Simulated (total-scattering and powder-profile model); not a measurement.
# Reading crystallite size from peak widths: BaFe₂S₄

BaFe₂S₄, tetragonal, space group I422 (No. 97); a = 7.876 Å and c = 5.215 Å (computed by DFT). The lines were simulated for Cu Kα₁ radiation with everything equal but the crystallites: large ones, ones of 20 nm and 5 nm, and ones with a microstrain of 0.2 %. The left panel shows the shape that the simulation gives one line, without its neighbours; the right one shows the widths of all lines.

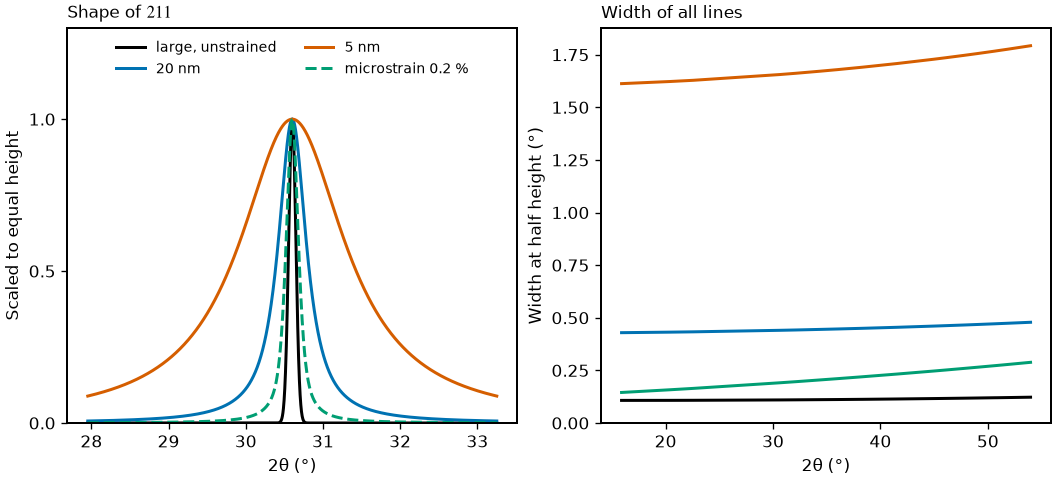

(211) at 30.6° is 0.110° wide for large, unstrained crystallites, which is the instrument's share, and 1.656° for crystallites of 5 nm. Scherrer's formula D = 0.9λ/(β cos θ), with the difference of 1.546° as β, gives 5.3 nm, close to the 5 nm put in. Microstrain, a spread of the lattice constants, broadens lines by 4ε tan θ and so acts most at high angles (0.145° to 0.288° wide over this range at 0.2 %), while the size broadens them by 1/cos θ, nearly evenly at low angles. That difference tells the two apart. The structure is taken as given: this run doesn't tell whether it is the form that the compound takes at room conditions.

Measured cost of a run of the study that this comes from (pymatgen, X-ray powder pattern, BaFe2S4): 0.71 s on 1 thread of AMD EPYC 9R45 (Zen 5), shared host.
